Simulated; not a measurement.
Input structure:

```
CELL_PARAMETERS angstrom
6.04877 0.00000 0.00000
0.00000 6.04877 0.00000
0.00000 0.00000 6.04877
ATOMIC_POSITIONS crystal
Ga 0.00000 0.00000 0.00000
Sb 0.25000 0.25000 0.75000
Ga 0.00000 0.50000 0.50000
Sb 0.25000 0.75000 0.25000
Ga 0.50000 0.00000 0.50000
Sb 0.75000 0.25000 0.25000
Ga 0.50000 0.50000 0.00000
Sb 0.75000 0.75000 0.75000
```

Question: What would you see if this were drawn?

Answer: Chemical formula GaSb. The structure has F-43m (No. 216) symmetry and a face-centred cubic lattice. The arrangement is known as zinc blende (sphalerite type). In the cell are 4 Ga, 4 Sb, which makes 4 formula units. About every Ga there are four Sb in a tetrahedral arrangement at 2.62 Å. Each Sb atom is coordinated by four Ga in a tetrahedral arrangement at 2.62 Å. The bonds build a three-dimensional framework.

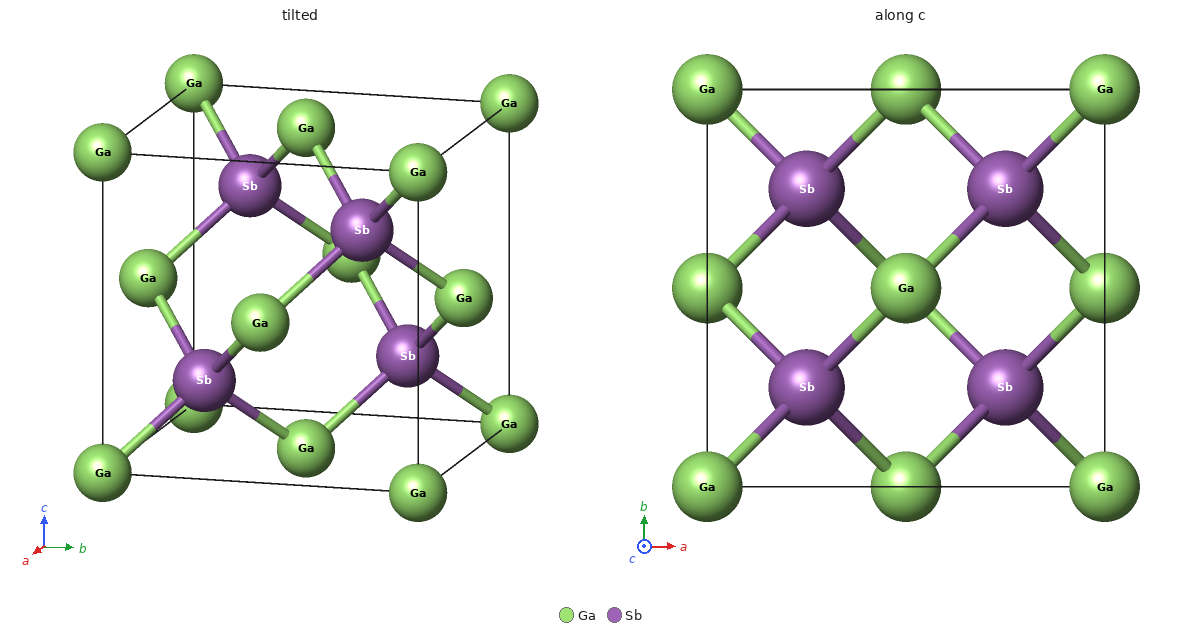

Structure drawing (ball-and-stick), viewed slightly off an axis and along the c axis. Thin lines show the conventional unit cell, with boundary atoms drawn in all their periodic places.

The structure comes from a structure based on an entry of the Materials Project. Relaxation method: DFT LDA, scalar-relativistic, plane waves, PAW.

A run of the LDA cell relaxation behind this (2 atoms in its input) took 13 s of wall time on 4 threads of Arm Neoverse V1, with a peak memory of 0.44 GiB. The command was `dft run input.yaml --threads 4 --pin off --max-ram 8192MiB --backend cpu --events-out ev --progress --plain --runs-dir out`. The host was shared, and the program was a development build.
